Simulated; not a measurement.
# Al on the Ge site in ThGeO₄: how the atoms around it move

Al on the Ge site in ThGeO₄, a crystal with space group I4₁/amd: neutral, in a supercell of 48 atoms whose total spin moment was set to 1 μB. The atoms were relaxed with PBEsol.

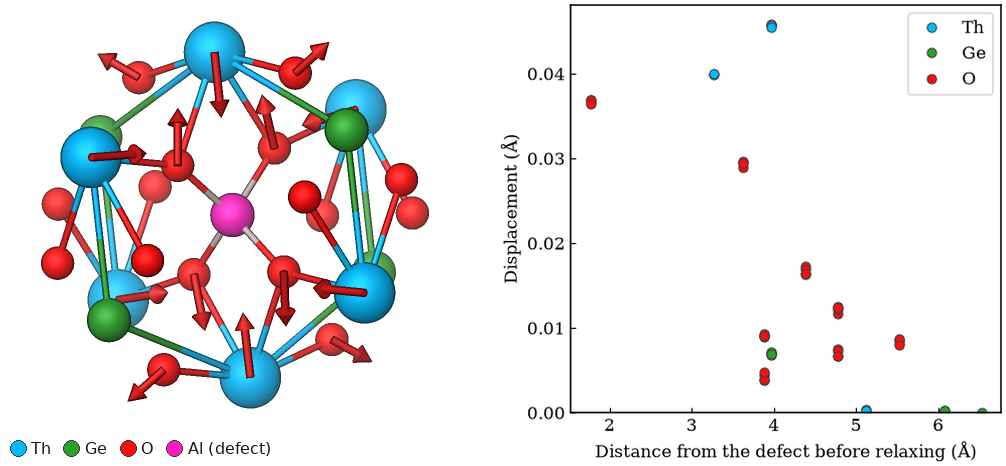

Left: the surroundings of the defect before relaxing, with arrows 33 times as long as the displacements. Right: how far each other atom moves.

The nearest neighbours of the Al atom are four O. Their distance from it grows from 1.76 to 1.78 Å on average. Most of their motion is sideways. The largest displacement of another atom is 0.05 Å; beyond 4.9 Å, half the shortest distance between a defect and its periodic image, no atom moves by more than 0.01 Å.

Measured cost: 1.8 min on 4 threads of Arm Neoverse V1, shared host (relaxation of atoms, PBEsol, spin-polarised, Th8AlGe7O32, 48 atoms, k-mesh 1×1×1, cutoff 420 eV).
